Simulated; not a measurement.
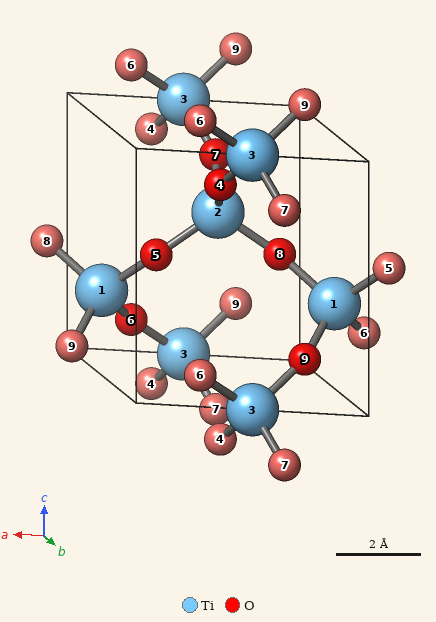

The structure (ball-and-stick view of the cell of the calculation, seen at an oblique angle; neighbours outside the cell are drawn fainter; atoms are numbered from 1 in the order of the input). An atom can appear more than once, as a periodic image. Near neighbours in the periodic cell (some may lie outside the picture): Ti has 4 O at 1.81 Å; O has 2 Ti at 1.81 Å.

## TiO2: single-point calculation

- system: TiO2 (9 atoms in the cell)
- method: DFT, PBEsol, plane waves, PAW, no spin polarisation

The structure was made by swapping elements on the sites of another compound; it need not be a known phase. Figures and captions count atoms from 1; the log counts them from 0 in places.

Input file
```yaml
crystal:
  lattice:
    - [5.7055442178, 0.0, 0.0]
    - [-2.8527721089, 4.9411462351, 0.0]
    - [0.0, 0.0, 6.2624486326]
  atoms:
    - { symbol: Ti, position: [0.0, 0.5, 0.3333333333] }
    - { symbol: Ti, position: [0.5, 0.5, 0.6666666667] }
    - { symbol: Ti, position: [0.5, 0.0, 0.0] }
    - { symbol: O, position: [0.574677455, 0.7873387275, 0.8333333333] }
    - { symbol: O, position: [0.7873387275, 0.574677455, 0.5] }
    - { symbol: O, position: [0.7873387275, 0.2126612725, 0.1666666667] }
    - { symbol: O, position: [0.425322545, 0.2126612725, 0.8333333333] }
    - { symbol: O, position: [0.2126612725, 0.425322545, 0.5] }
    - { symbol: O, position: [0.2126612725, 0.7873387275, 0.1666666667] }
basis:
  ecutwfc: "800 eV"
kpoints:
  mp_grid: { grid: [6, 6, 4] }
hamiltonian:
  xc: pbesol
scf:
  occupations: { method: gaussian, width: 0.02 }
output:
  forces: true
  eigenvalues: true
  stress: true
```

Run on 2 threads of Arm Neoverse V2, 24 GiB of memory available, shared host.

Launched with:
```bash
dft run input.yaml --threads 2 --pin off --max-ram 5120MiB --backend cpu --events-out ev --progress --plain --runs-dir out
```

Output
```
Engine: dft, aarch64-unknown-linux-gnu
Pseudopotentials: kind: paw
Pseudopotential: Ti, paw, valence charge 12, recommended cutoff 420 eV (normal), Ti.paw
Pseudopotential: O, paw, valence charge 6, recommended cutoff 420 eV (normal), O.paw
Functional definition: PBEsol
  exchange = pbesol_x
  correlation = pbesol_c
Crystal: 9 atoms, lattice volume = 176.551 Å³
Basis set: ecut = 800 eV, 9095 PW (Γ), exchange–correlation on 108×108×120 points (8 copies of the dense FFT grid, shifted against one another)
Bands: 45, of which v1, the nominal top of the filled ones, is band 36 counted from 1 (35 counted from 0)
Symmetry: 12 space group operations
Space group: P6422 (ITA 181), of the structure as read, at distance tolerance 5.6e-5 Å
k-points: 21 of 144 (time reversal used)
Non-local potential: Ti, projectors of the file, l = 0: 3, l = 1: 2, l = 2: 3, l = 3: 1
Non-local potential: O, projectors of the file, l = 0: 2, l = 1: 2, l = 2: 1
PAW form: soft (Blöchl's): semilocal exchange-correlation on the pseudo side does not see the compensation charge
PAW frozen core: Ti, regenerated for the run's functional, and the local potential with it (the file was generated under x = pbe(κ = 0.804, μ = 0.2195149727645171), c = pbe(β = 0.06672455060314922))
PAW frozen core: O, regenerated for the run's functional, and the local potential with it (the file was generated under x = pbe(κ = 0.804, μ = 0.2195149727645171), c = pbe(β = 0.06672455060314922))
PAW one-centre angular grid: Ti, 590 points (default); XC on 64 Gauss nodes
PAW one-centre angular grid: O, 110 points (default); XC on 64 Gauss nodes
Initial density: superposition of atomic densities (neutral atoms: chi_scale 0, normalization atom), corrected by the library's trained network
Initial wavefunctions: pseudopotential atomic-orbital guess
Functional: x = pbesol(κ = 0.804, μ = 0.12345679012345678), c = pbesol(β = 0.046)
SCF iter   1: F=—  HF=-10798.570872 eV  |F-HF|=—  |Δ(HF+E_count)|=         —  Δρ=1.14e-2  dr2=2.11e-1  ethr=1.77e-3  ⟨swp⟩=5.8  Hψ=3721  notcnv=0
preconditioner: auto → Resta (q_TF=auto, 2.349 Å⁻¹)  ε∞=4.8  [insulator: Δε(μ)=3.249 eV  Ē_g=9.962 eV  σ=0.020 eV  W_gap=1.00  n_scr=28 (ndim 8)  ℏωp=19.4 eV  f_vac=0.341  D(μ)=0.00/eV (n_scr^D=0)  ε∞_Penn≈4.8]
SCF iter   2: F=—  HF=-10798.548021 eV  |F-HF|=—  |Δ(HF+E_count)|=   2.29e-2  Δρ=7.37e-3  dr2=8.17e-2  ethr=2.93e-4  ⟨swp⟩=2.7  Hψ=1736  notcnv=0  defer=61
SCF iter   3: F=—  HF=-10798.532566 eV  |F-HF|=—  |Δ(HF+E_count)|=   1.55e-2  Δρ=1.47e-3  dr2=2.28e-3  ethr=1.13e-4  ⟨swp⟩=2.7  Hψ=1416  notcnv=0  defer=40
automatic band count: iteration 3 solves 44 bands in place of 45: the levels show a gap, and the empty bands left out lie too high to hold charge; the band table lists the bands solved (type scf.n_extra_bands for more)
SCF iter   4: F=—  HF=-10798.532863 eV  |F-HF|=—  |Δ(HF+E_count)|=   2.97e-4  Δρ=2.89e-4  dr2=2.47e-4  ethr=3.17e-6  ⟨swp⟩=2.0  Hψ=1768  notcnv=0  defer=40
SCF iter   5: F=—  HF=-10798.532945 eV  |F-HF|=—  |Δ(HF+E_count)|=   8.22e-5  Δρ=1.47e-4  dr2=4.61e-5  ethr=3.43e-7  ⟨swp⟩=2.0  Hψ=1219  notcnv=0  defer=40
SCF iter   6: F=—  HF=-10798.533010 eV  |F-HF|=—  |Δ(HF+E_count)|=   6.54e-5  Δρ=3.37e-5  dr2=3.94e-6  ethr=6.40e-8  ⟨swp⟩=2.5  Hψ=1607  notcnv=0  defer=40
SCF iter   7: F=—  HF=-10798.533014 eV  |F-HF|=—  |Δ(HF+E_count)|=   3.47e-6  Δρ=1.54e-5  dr2=4.77e-7  ethr=5.48e-9  ⟨swp⟩=2.0  Hψ=1262  notcnv=0  defer=40
SCF iter   8: F=-10798.533014 eV  HF=-10798.533014 eV  |F-HF|=1.63e-8  |Δ(HF+E_count)|=   3.20e-7  Δρ=1.27e-6  dr2=6.64e-9  ethr=1.39e-10  ⟨swp⟩=9.2  Hψ=3722  notcnv=0
SCF 1 converged in 8 iterations: F = -10798.533014 eV  dr2 = 6.64e-9
  greatest PAW one-centre occupation: 0.999 electrons in one spin orbital (limit 2), on the Ti atom at site 2 (counted from 0), in its partial waves of l = 0
```

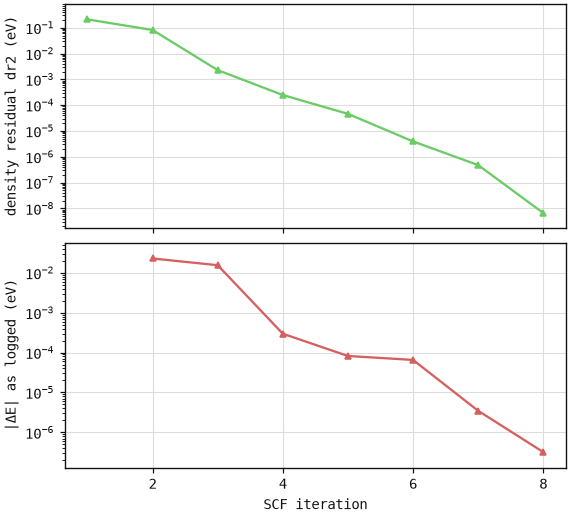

Convergence of the self-consistent field: density residual dr2 and size of the energy change against the SCF iteration. The residual falls at every step.

```
SCF converged after 8 iterations
Free energy (F): -10798.533014 eV
Harris-Foulkes:  -10798.533014 eV  (|F-HF|=1.63e-8)
Internal energy: -10798.533014 eV  (E = F + TS)
E sigma→0 (E₀):  -10798.533014 eV
Fermi energy:    2.515829 eV
--- Per-component energies (eV) ---
  E_band       = -1089.327970
  E_kinetic    = 1864.067540
  E_local      = -8198.060134  (includes V_loc(G=0)·N_el)
  E_nonlocal   = 305.323779
  E_hartree    = 3290.062615
  E_xc         = -725.338806
  E_vxc        = -922.437289  (∫ρ·V_xc dr)
  E_paw        = -3976.974489  (= ΣΔE_a)
  E_vpaw       = -718.349825  (= ΣTr[D̂ρ^β])
  E_aug_tail   = 0.000959  (compensation charges beyond the density's cutoff)
  E_ewald      = -3358.244359
  E_core_change = 0.629880  (= ΣΔE_core)
  E_smearing   = -0.000000  (= −TS)
  E_closure    = 0.000000  (closes the sum)
  Σ components = -10798.533014   (vs F -10798.533014, Δ=0.00e0)
--- Forces (eV/Å), atoms counted from 1 ---
  atom   1  Ti     0.00000000     0.00000000     0.00000000
  atom   2  Ti    -0.00000000     0.00000000     0.00000000
  atom   3  Ti    -0.00000000    -0.00000000    -0.00000000
  atom   4  O      0.00112592     0.00065005     0.00000000
  atom   5  O     -0.00000000     0.00130010     0.00000000
  atom   6  O      0.00112592    -0.00065005     0.00000000
  atom   7  O     -0.00112592    -0.00065005     0.00000000
  atom   8  O      0.00000000    -0.00130010     0.00000000
  atom   9  O     -0.00112592     0.00065005    -0.00000000
  max |Σ_I F_I| component: 1.75e-17 eV/Å
--- Stress (GPa, compression-positive) ---
        0.064721       0.000000      -0.000000
        0.000000       0.064721       0.000000
       -0.000000       0.000000       0.087642
  P = ⅓ Tr σ = 0.0724 GPa (0.724 kbar)
--- Band table (eV; the first three rows and the last of 21) ---
  k-point 0: bands = ["-54.1847", "-54.1758", "-54.1758", "-30.7775", "-30.7485", "-30.7485", "-30.7222", "-30.7222", "-30.6396", "-30.6213", "-30.6187", "-30.6187", "-15.1782", "-14.6533", "-14.6533", "-14.4962", "-14.4962", "-14.4750", "-2.1871", "-2.1871", "-2.1720", "-2.0161", "-2.0161", "-1.7498", "-1.7443", "-1.5600", "-1.5600", "-0.5815", "-0.5815", "-0.2471", "-0.2322", "-0.0967", "-0.0967", "0.4840", "0.4840", "0.6075", "4.2335", "4.9380", "4.9380", "5.5340", "5.5439", "5.5439", "6.1461", "6.1461"]
  k-point 1: bands = ["-54.1839", "-54.1787", "-54.1736", "-30.7732", "-30.7531", "-30.7480", "-30.7460", "-30.6892", "-30.6395", "-30.6309", "-30.6305", "-30.6069", "-15.1303", "-14.8256", "-14.5288", "-14.5011", "-14.4894", "-14.4770", "-2.1814", "-2.1799", "-2.1340", "-2.1309", "-1.9166", "-1.8292", "-1.7299", "-1.6347", "-1.2582", "-0.7515", "-0.7111", "-0.4283", "-0.4134", "-0.2657", "0.3429", "0.4901", "0.6875", "0.7060", "4.3873", "4.5219", "5.0526", "5.2793", "5.3281", "5.5251", "5.8874", "6.5921"]
  k-point 2: bands = ["-54.1817", "-54.1817", "-54.1728", "-30.7628", "-30.7628", "-30.7546", "-30.7484", "-30.6555", "-30.6555", "-30.6378", "-30.6378", "-30.6021", "-15.0005", "-15.0005", "-14.5029", "-14.4835", "-14.4823", "-14.4823", "-2.1833", "-2.1833", "-2.1667", "-1.9997", "-1.9997", "-1.9172", "-1.7395", "-1.3140", "-1.3140", "-0.8288", "-0.7755", "-0.7755", "-0.3311", "-0.3311", "0.2979", "0.7528", "0.7981", "0.7981", "4.3185", "4.7364", "4.7364", "5.1326", "5.2134", "5.2134", "6.4030", "6.4030"]
  k-point 20: bands = ["-54.1817", "-54.1773", "-54.1773", "-30.7767", "-30.7533", "-30.7533", "-30.7087", "-30.7087", "-30.6671", "-30.6192", "-30.6192", "-30.6118", "-14.9898", "-14.7446", "-14.7446", "-14.4989", "-14.4989", "-14.4786", "-2.1383", "-2.1383", "-2.0642", "-1.9595", "-1.9496", "-1.9496", "-1.2552", "-1.2485", "-1.2485", "-1.0234", "-1.0234", "-0.9796", "-0.1675", "-0.0119", "-0.0119", "0.2055", "0.2055", "0.4062", "5.0554", "5.3052", "5.3052", "5.5705", "5.7668", "5.7668", "5.9866", "6.4849"]
```

Key numbers

| quantity | value |
| --- | --- |
| outcome | converged |
| space group (tolerance 0.01 Å) | P6₄22 (181) |
| electrons treated | 72 |
| free energy | −10798.5330 eV |
| Fermi energy | 2.516 eV |
| gap on the k-point mesh | 3.44 eV |
| pressure | 0.07 GPa |
| largest force (length of the vector) | 0.001 eV/Å |
| wall time | 14 s (CPU time 27 s) |
| peak memory | 0.73 GiB |

Notes

Settings chosen away from the usual ones: basis.ecutwfc set to 800 eV (from 420).
